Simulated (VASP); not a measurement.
# The band structure of PtGe, by element

PtGe, orthorhombic, space group Pnma (No. 62); a = 5.642 Å, b = 3.647 Å and c = 6.002 Å. Computed with LDA in VASP (5 × 8 × 5 k-points). The size of the dots shows how much of each state lies on each element, as shares of the weight projected on atoms.

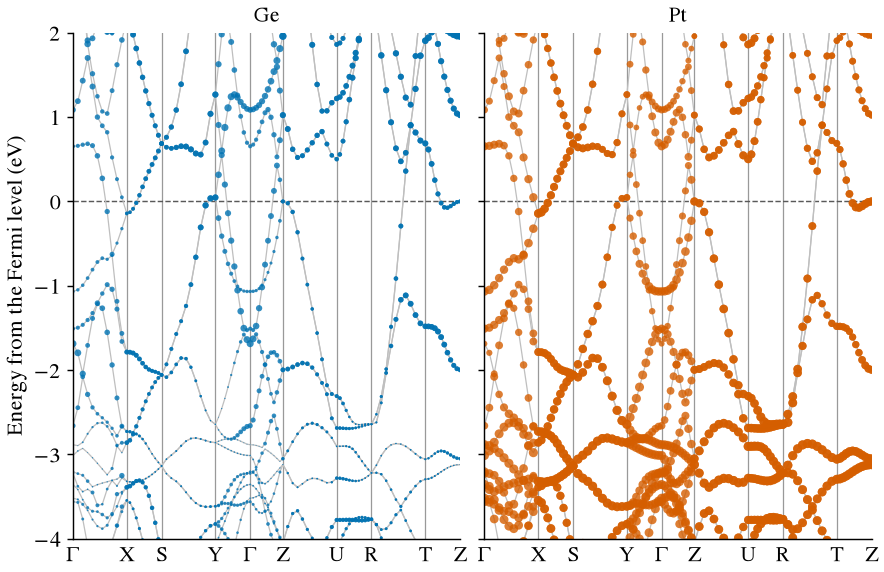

Within 0.3 eV of the Fermi level the states on these lines have 73 % of their weight on Pt and 27 % on Ge. The run leaves out spin–orbit coupling, which for Pt splits and shifts bands noticeably.

Cost of the run (VASP, SCF and bands, LDA, GePt, 8 atoms, k-mesh 5×8×5, cutoff 410 eV): 46 s of wall time on 8 MPI ranks of Intel Xeon 6975P-C (Granite Rapids), shared host.
